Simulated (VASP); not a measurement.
# Bands of ZnS along high-symmetry lines

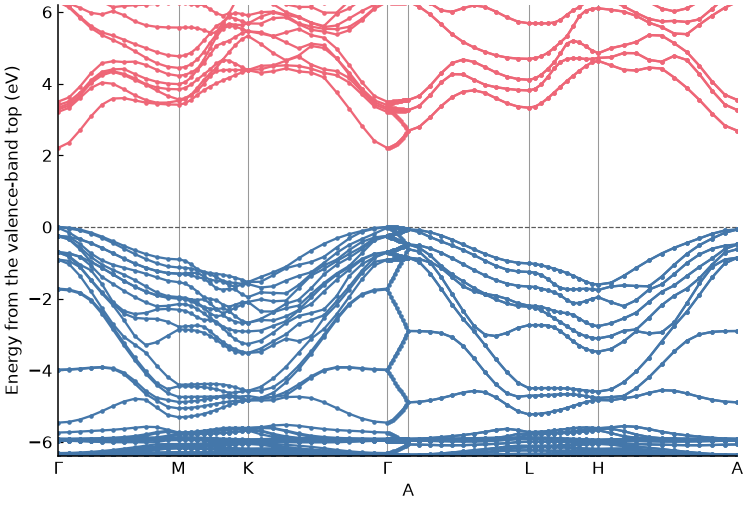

ZnS (space group P6₃mc, No. 186); a = 3.796 Å and c = 18.613 Å. These bands were taken from an AM05 calculation by VASP (6 × 6 × 1 k-points). Dots are the computed points. Zero is the top of the valence band.

Both band edges lie at Γ on this path. The gap is 2.21 eV and direct on this path, to within 0.01 eV. Gaps from AM05 tend to fall short of measured ones, often by a third or more. This is not the usual form of ZnS, which has the space group F4̄3m.

| point | highest filled (eV) | lowest empty (eV) | difference (eV) |
| --- | --- | --- | --- |
| Γ | 0.00 | 2.21 | 2.21 |
| M | −0.91 | 3.41 | 4.32 |
| K | −1.54 | 4.37 | 5.91 |
| A | −0.07 | 2.68 | 2.75 |
| L | −1.02 | 3.33 | 4.34 |
| H | −1.61 | 4.63 | 6.24 |

Run time: 2.5 min on 8 MPI ranks of Intel Xeon Platinum 8259CL at 2.50GHz (Skylake/Cascade Lake), shared host (VASP, SCF and bands, AM05, ZnS, 12 atoms, k-mesh 6×6×1, cutoff 400 eV).
